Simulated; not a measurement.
# Vibrational spectrum of crystalline CdF₂

CdF₂ (space group Fm3̄m, No. 225), with a = 5.297 Å. The plot shows phonons computed with LDA from displaced atoms in supercells that cover a 6 × 6 × 6 mesh of wavevectors, at the computed lattice constants. The density of states is smoothed a little.

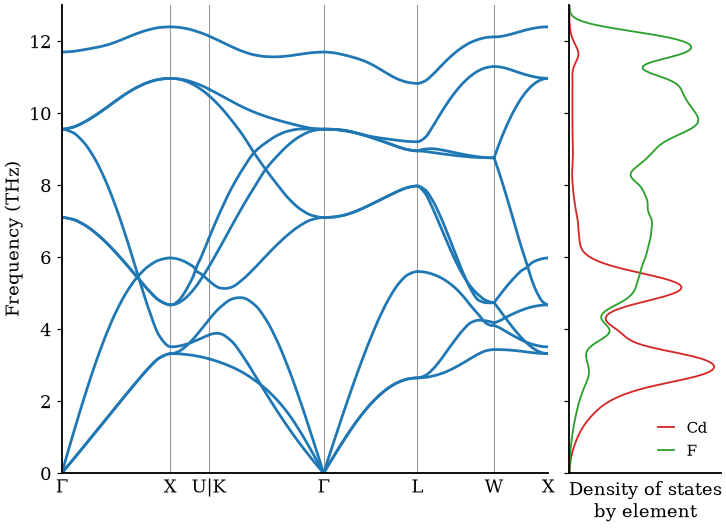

## Exercises

1. Which of the acoustic branches coincide along a line from Γ?
2. What is the highest frequency on the path, in THz and in cm⁻¹?
3. What do the slopes of the acoustic branches at Γ tell?
4. How many atoms does the primitive cell hold, judging by the number of branches?

## Answers

1. Along Γ–X, for example, the two lowest branches coincide: they are the transverse acoustic pair, which reaches 3.32 THz at X.
2. 12.40 THz, which is 414 cm⁻¹.
3. The slopes of the acoustic branches next to Γ give speeds of sound towards X of 1.9 km/s for the two transverse waves and 5.5 km/s for the longitudinal one.
4. Three: there are 9 branches, three for each atom.

In the lowest 30 % of the frequency range Cd has 84 % of the density of states, in the highest quarter F has 96 %. Close to Γ the long-range electric field of the longitudinal optical vibrations matters: towards X the highest mode starts at 11.70 THz, while without that field no zone-centre mode would lie above 9.56 THz.

Measured cost: 34 min on 16 threads of Arm Neoverse N1, shared host (finite-displacement phonons and thermal conductivity, LDA, CdF2, 3 atoms in the unit cell, k-mesh 6×6×6, cutoff 420 eV, q-mesh 6×6×6, third-order supercell 3×3×3, dense mesh 21×21×21).
